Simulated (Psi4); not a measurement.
# HCN (hydrogen cyanide) at 4 levels

Wanted: a comparison of 4 runs (HF/STO-3G, HF/3-21G, PBE0/def2-SVP, M08-HX/aug-cc-pV(T+d)Z) of HCN (hydrogen cyanide). 

The calculation is run with Psi4 1.11.

3 further runs of the same task are left out: 3 that didn't finish.

**What is known from experiment.**

In solid argon at 5 K, infrared absorption places the bend of HCN at 720.9 ± 0.2 cm⁻¹, the C–N stretch of the isolated molecule at 2093.1 cm⁻¹ and the C–H stretch at 3305.5 ± 0.2 cm⁻¹ [3]. Gaseous HCN formed by 193 nm photolysis of methyl cyanoformate emits near 700 cm⁻¹ (bend), 1410 cm⁻¹ (bend overtone) and 3310 cm⁻¹ (C–H stretch), bands that emerge only after spectral reconstruction [1]. The two C–H positions agree within the 12 cm⁻¹ resolution of the emission spectra. The difference in the bend is no measure of the matrix shift, as the emission band lies at the edge of the detected range and the gas-phase fundamental is roughly 710 cm⁻¹. A harmonic calculation should place the C–H stretch roughly 130 cm⁻¹ above the observed fundamental. In circumstellar gas around V4334 Sgr, low-resolution absorption features at 14.03 and 14.14 µm are assigned to the 2ν₂–ν₂ hot band of H¹²CN and the Q branch of H¹³CN [2].

For HCN in a large excess of solid NH₃, isothermal infrared kinetics between 60 and 105 K give an Arrhenius activation energy of 2.7 ± 0.4 kJ/mol for the formation of NH₄⁺CN⁻, with a prefactor of only 0.016 s⁻¹ [4]. So small a prefactor suggests an effective energy for the ice, not the barrier of an elementary gas-phase step.

Sources

[1] "Predissociation of methyl cyanoformate: The HCN and HNC channels" (2016, arXiv:1606.06230)
[2] "The infrared view of dust and molecules around V4334 Sgr (Sakurai's Object): a 20-year retrospective" (2020, arXiv:2002.00907)
[3] "Cyanides, Isocyanides, and Hydrides of Zn, Cd and Hg from Metal Atom and HCN Reactions: Matrix Infrared Spectra and Electronic Structure Calculations" (2021, doi:10.1002/cphc.202100011)
[4] "The thermal reactivity of HCN and NH3 in interstellar ice analogues" (2012, arXiv:1210.7066)

This is context; the session makes no direct comparison.

## (1) The system as given

The species is HCN (3 atoms), meant as a singlet with charge 0. As SMILES, `C#N`. Geometry: relaxed at PBE0-D4/def2-TZVP.

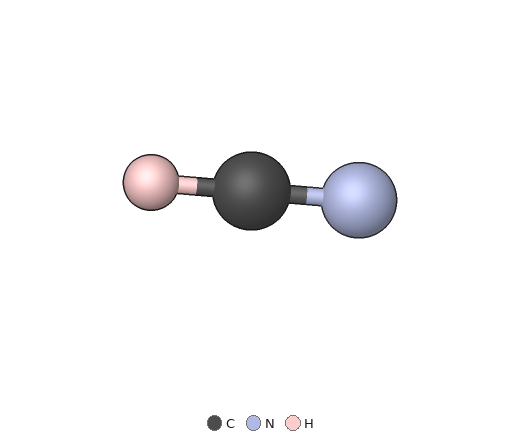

The structure, seen from a chosen angle (carbon dark grey, nitrogen light blue, hydrogen pink).

## (2) Energy and gradient at HF/STO-3G (run 1)

File chn.dat:

```
memory 1600 MB

molecule mol {
  0 1
  C     -0.005600    -0.024400    -0.005600
  N      0.252000     1.061000     0.255200
  H     -0.246400    -1.036600    -0.249500
  symmetry c1
  no_reorient
  no_com
}

set globals {
  basis STO-3G
  reference rhf
  puream true
  e_convergence 1e-09
  d_convergence 1e-08
  scf_type pk
}

E, wfn = gradient('scf', return_wfn=True)
```

Command:

```
psi4 -n 1 chn.dat chn.out
```

chn.out:

```text
[...]
  Running in c1 symmetry.
[...]
  Nuclear repulsion =   24.044168574042335
[...]
  Multiplicity = 1
[...]
  Nalpha       = 7
  Nbeta        = 7
[...]
    Number of basis functions: 11
[...]
   @RHF iter   1:   -91.58911451215813   -1.21649e+00   3.49905e-02 ADIIS/DIIS
[...]
   @RHF iter   8:   -91.67503799670597   -1.50635e-12   7.87024e-09 DIIS
[...]
    Orbital Energies [Eh]
    ---------------------
    Doubly Occupied:
       1A    -15.385845     2A    -11.081251     3A     -1.186718
       4A     -0.749389     5A     -0.493631     6A     -0.445677
       7A     -0.445677
[...]
  @RHF Final Energy:   -91.67503799670597
   => Energetics <=
    Nuclear Repulsion Energy =             24.0441685740423345
    One-Electron Energy =                -171.8620393019404275
    Two-Electron Energy =                  56.1428327311921151
    Total Energy =                        -91.6750379967059672
[...]
 Multipole Moments:
 ------------------------------------------------------------------------------------
     Multipole            Electronic (a.u.)      Nuclear  (a.u.)        Total (a.u.)
 ------------------------------------------------------------------------------------
 L = 1.  Multiply by 2.5417464519 to convert [e a0] to [Debye]
 Dipole X            :         -3.0218572            2.8043536           -0.2175036
 Dipole Y            :        -12.7149581           11.7994499           -0.9155081
 Dipole Z            :         -3.0610734            2.8408253           -0.2202481
 Magnitude           :                                                    0.9664224
[...]
  -Total Gradient:
     Atom            X                  Y                   Z
    ------   -----------------  -----------------  -----------------
       1        0.005364571210     0.022379554464     0.005441307176
       2       -0.005546432200    -0.023260790047    -0.005620248813
       3        0.000181860990     0.000881235582     0.000178941637
[...]
```

Wall time 2.7 s (1 thread of AMD EPYC 7R43 (Zen 3), shared host); peak memory 0.17 GiB.

## (3) Energy and gradient at HF/3-21G (run 2)

File calc.py:

```python
import psi4

psi4.set_memory('1600 MB')
psi4.set_num_threads(1)
psi4.set_output_file('run.log', False)

mol = psi4.geometry("""
0 1
C     -0.005600    -0.024400    -0.005600
N      0.252000     1.061000     0.255200
H     -0.246400    -1.036600    -0.249500
symmetry c1
no_reorient
no_com
""")

options = {'puream': True, 'e_convergence': 1e-09, 'd_convergence': 1e-08, 'scf_type': 'pk'}
psi4.set_options(options)

e, wfn = psi4.gradient('scf/3-21G', return_wfn=True)
psi4.oeprop(wfn, 'MAYER_INDICES', 'DIPOLE', 'WIBERG_LOWDIN_INDICES', title='SCF')
print('gradient / Eh bohr^-1')
print(e.np.round(6))
print(f'energy = {wfn.energy():.10f} Eh')
```

Command:

```
python calc.py
```

run.log:

```text
[...]
  Running in c1 symmetry.
[...]
  Nuclear repulsion =   24.044168574042335
[...]
  Multiplicity = 1
[...]
  Nalpha       = 7
  Nbeta        = 7
[...]
    Number of basis functions: 20
[...]
   @RHF iter   1:   -92.30330060895812   -7.91618e-01   1.56195e-02 ADIIS/DIIS
[...]
   @RHF iter  10:   -92.35363224349032   -1.42109e-14   2.04884e-09 DIIS
[...]
    Orbital Energies [Eh]
    ---------------------
    Doubly Occupied:
       1A    -15.528739     2A    -11.234671     3A     -1.262453
       4A     -0.796572     5A     -0.567198     6A     -0.496593
       7A     -0.496593
[...]
  @RHF Final Energy:   -92.35363224349032
   => Energetics <=
    Nuclear Repulsion Energy =             24.0441685740423345
    One-Electron Energy =                -172.0299654842697237
    Two-Electron Energy =                  55.6321646667370473
    Total Energy =                        -92.3536322434903241
[...]
  -Total Gradient:
     Atom            X                  Y                   Z
    ------   -----------------  -----------------  -----------------
       1       -0.001858452784    -0.008090925545    -0.001869813144
       2        0.005226070643     0.022129564463     0.005286059824
       3       -0.003367617859    -0.014038638918    -0.003416246680
[...]
 Multipole Moments:
 ------------------------------------------------------------------------------------
     Multipole            Electronic (a.u.)      Nuclear  (a.u.)        Total (a.u.)
 ------------------------------------------------------------------------------------
 L = 1.  Multiply by 2.5417464519 to convert [e a0] to [Debye]
 Dipole X            :         -3.0763133            2.8043536           -0.2719597
 Dipole Y            :        -12.9439208           11.7994499           -1.1444709
 Dipole Z            :         -3.1162280            2.8408253           -0.2754027
 Magnitude           :                                                    1.2081484
[...]
```

Standard output:

```text
gradient / Eh bohr^-1
[[-0.001858 -0.008091 -0.00187 ]
 [ 0.005226  0.02213   0.005286]
 [-0.003368 -0.014039 -0.003416]]
energy = -92.3536322435 Eh
```

Run time: 2.8 s. Hardware: 1 thread of AMD EPYC 7R43 (Zen 3), shared host; peak memory 0.17 GiB.

Run 3 isn't shown in full; the table further down has it.

## (4) The energy at M08-HX/aug-cc-pV(T+d)Z (density fitting, ddPCM n-heptane) (run 4)

File chn.sdf:

```

     RDKit          3D

  3  2  0  0  0  0  0  0  0  0999 V2000
   -0.0056   -0.0244   -0.0056 C   0  0  0  0  0  0  0  0  0  0  0  0
    0.2520    1.0610    0.2552 N   0  0  0  0  0  0  0  0  0  0  0  0
   -0.2464   -1.0366   -0.2495 H   0  0  0  0  0  0  0  0  0  0  0  0
  2  1  3  0
  3  1  1  0
M  END
$$$$
```

File run.py:

```python
import numpy as np
from ase.calculators.psi4 import Psi4
from ase.io import read

mol = read('chn.sdf')
calc = Psi4(atoms=mol, method='m08-hx', basis='aug-cc-pV(T+d)Z', memory='1600MB', num_threads=1, charge=0, multiplicity=1, label='calc', reference='rks')
calc.psi4.set_options({'scf_type': 'mem_df', 'ddx': True, 'ddx_model': 'pcm', 'ddx_solvent': 'heptane', 'ddx_radii_set': 'bondi'})
mol.calc = calc

print(f'energy: {mol.get_potential_energy():.6f} eV')
```

Command:

```
python run.py
```

calc.dat:

```text
[...]
  Running in c1 symmetry.
[...]
  Nuclear repulsion =   24.044168574042335
[...]
  Multiplicity = 1
[...]
  Nalpha       = 7
  Nbeta        = 7
[...]
    Number of basis functions: 115
[...]
   @DF-RKS iter   1:   -93.34400504491630   -6.42345e-01   4.14349e-03 ADIIS/DIIS
[...]
   @DF-RKS iter   7:   -93.43480388737402   -5.06636e-08   9.29533e-07 DIIS
[...]
    Orbital Energies [Eh]
    ---------------------
    Doubly Occupied:
       1A    -14.765862     2A    -10.585830     3A     -1.044273
       4A     -0.684884     5A     -0.475150     6A     -0.438846
       7A     -0.438845
[...]
  @DF-RKS Final Energy:   -93.43480388737402
   => Energetics <=
    Nuclear Repulsion Energy =             24.0441685740423345
    One-Electron Energy =                -173.0414571862348794
    Two-Electron Energy =                  61.8474508202179720
    DFT Exchange-Correlation Energy =      -6.2815800051927475
    Empirical Dispersion Energy =           0.0000000000000000
    VV10 Nonlocal Energy =                  0.0000000000000000
    DD Solvation Energy =                 -0.0033860902067088
    Total Energy =                        -93.4348038873740165
[...]
 Multipole Moments:
 ------------------------------------------------------------------------------------
     Multipole            Electronic (a.u.)      Nuclear  (a.u.)        Total (a.u.)
 ------------------------------------------------------------------------------------
 L = 1.  Multiply by 2.5417464519 to convert [e a0] to [Debye]
 Dipole X            :          0.0490978           -0.3429013           -0.2938035
 Dipole Y            :          0.2059604           -1.4426398           -1.2366794
 Dipole Z            :          0.0496904           -0.3472591           -0.2975686
 Magnitude           :                                                    1.3054668
[...]
```

The script printed:

```text
energy: -2542.490517 eV
```

Wall time 15 s (1 thread of AMD EPYC 7R43 (Zen 3), shared host); peak memory 0.8 GiB.

## (5) The series

| run | level | integration grid | task | energy (Eh) | dipole moment (D) | HOMO energy (eV) | LUMO energy (eV) | wall time |
| --- | --- | --- | --- | --- | --- | --- | --- | --- |
| 1 | HF/STO-3G | – | gradient | -91.675038 | 2.46 | -12.13 | 9.60 | 2.7 s |
| 2 | HF/3-21G | – | gradient | -92.353632 | 3.07 | -13.51 | 5.73 | 2.8 s |
| 3 | PBE0/def2-SVP | 99 radial × 590 angular | gradient | -93.236583 | 2.89 | -10.36 | 0.70 | 8.4 s |
| 4 | M08-HX/aug-cc-pV(T+d)Z (density fitting, ddPCM n-heptane) | 75 radial × 302 angular | energy | -93.434804 | 3.32 | -11.94 | -0.33 | 15 s |

## (6) What came out

```
                         quantity         value
              run 4: total energy  -93.43480 Eh
             run 4: dipole moment        3.32 D
               run 4: HOMO energy     -11.94 eV
               run 4: LUMO energy      -0.33 eV
             run 4: HOMO–LUMO gap      11.62 eV
run 4: solvent term in the energy   -8.9 kJ/mol
```

In words: The dipole moment (its size) runs from 2.46 D (HF/STO-3G) to 3.32 D (M08-HX/aug-cc-pV(T+d)Z). The two ends differ in method and basis and solvent. The HOMO–LUMO gap runs from 11.07 eV (PBE0/def2-SVP) to 21.73 eV (HF/STO-3G). The two ends differ in method and basis. Totals of different functionals can't be ranked against each other. In run 1 the basis is minimal, so the values are rough. All runs together took 29 s, the longest 15 s.
